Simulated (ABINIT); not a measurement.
# Electron bands of ZnSe

Stilleite (ZnSe) (space group F4̄3m, No. 216), with a = 5.668 Å. The bands below were taken from a PBE calculation by ABINIT (a plane-wave cutoff of 1306 eV). Dots are the computed points. Zero is the top of the valence band.

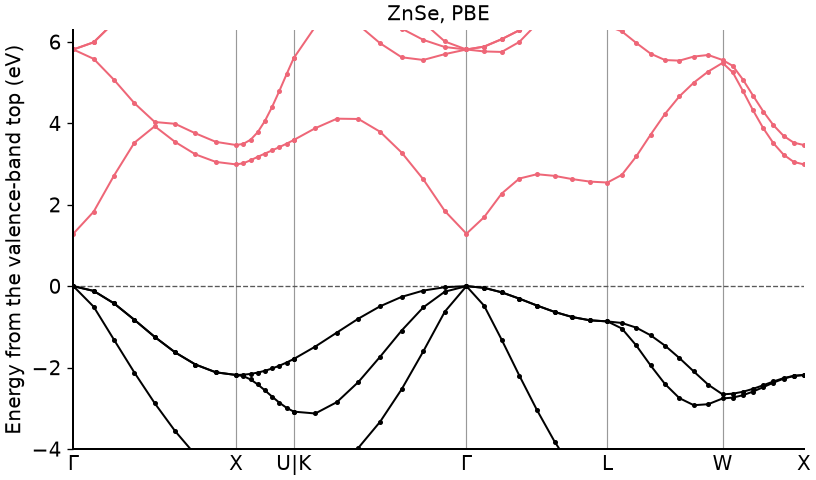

Both band edges lie at Γ on this path. The gap is 1.29 eV and direct on this path, to within 0.01 eV. PBE as a rule gives too small a gap, so the measured one is probably larger. Spin–orbit coupling isn't included.

Measured cost of this study's runs, whether or not they are used above (ABINIT, PBE, ZnSe, 2 atoms, cutoff 48 Ha), all on 8 MPI ranks of Arm Neoverse V1, shared host:

| run | k-mesh | wall time |
| --- | --- | --- |
| SCF | 6×6×6 | 41 s |
| bands | – | 45 s |

Each time is that of one step. Some steps read the files of earlier runs, which need not all be listed here.
